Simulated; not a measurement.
# ε₂ of RuS₂ by LDA, r²SCAN and PBE

RuS₂ in the cubic space group Pa3̄, with a = 5.611 Å. The same cell was run with LDA, r²SCAN and PBE on 4 × 4 × 4 k-points, from independent transitions between the bands. The plot shows ε₂.

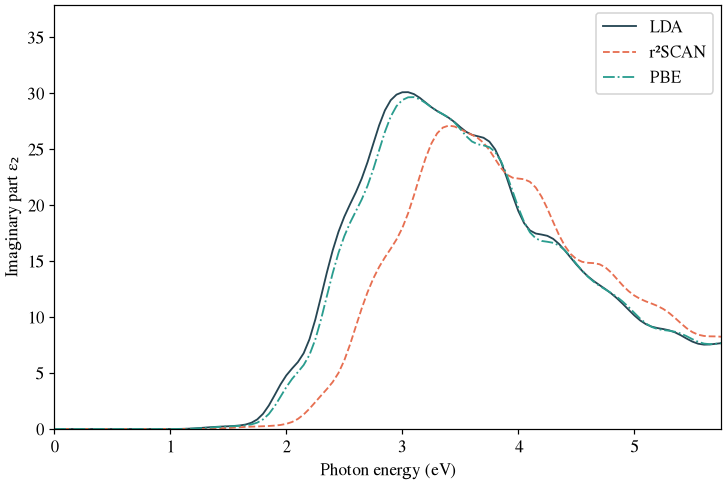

```
functional  smallest vertical gap (eV)     ε∞  one peak of ε₂ (eV)
       LDA                        0.92  17.33                  3.0
    r²SCAN                        1.19  14.56                  3.4
       PBE                        0.96  16.79                  3.1
```

r²SCAN opens the widest vertical gap, 1.19 eV, 0.27 eV more than LDA, and has the lowest ε∞. Moved up by 0.40 eV, the curve of LDA stays within 14 % of the tallest peak from that of r²SCAN. Small bumps can be left over from the k-mesh. Local fields are left out. With LDA the smallest gap of all, 0.71 eV on the mesh, is indirect; the weak absorption that sets in there needs phonons and is missing here. All of these functionals as a rule give too small a gap.

Values given without a source come from calculations.

Measured cost of the runs behind these results (SCF and optical response, RuS2, 12 atoms, k-mesh 4×4×4, dense mesh 4×4×4), all on 4 threads of Arm Neoverse V1, shared host:

| level | cutoff | wall time |
| --- | --- | --- |
| PBE | 420 eV | 67 s |
| LDA | 420 eV | 68 s |
| r2SCAN | 500 eV | 1.7 min |
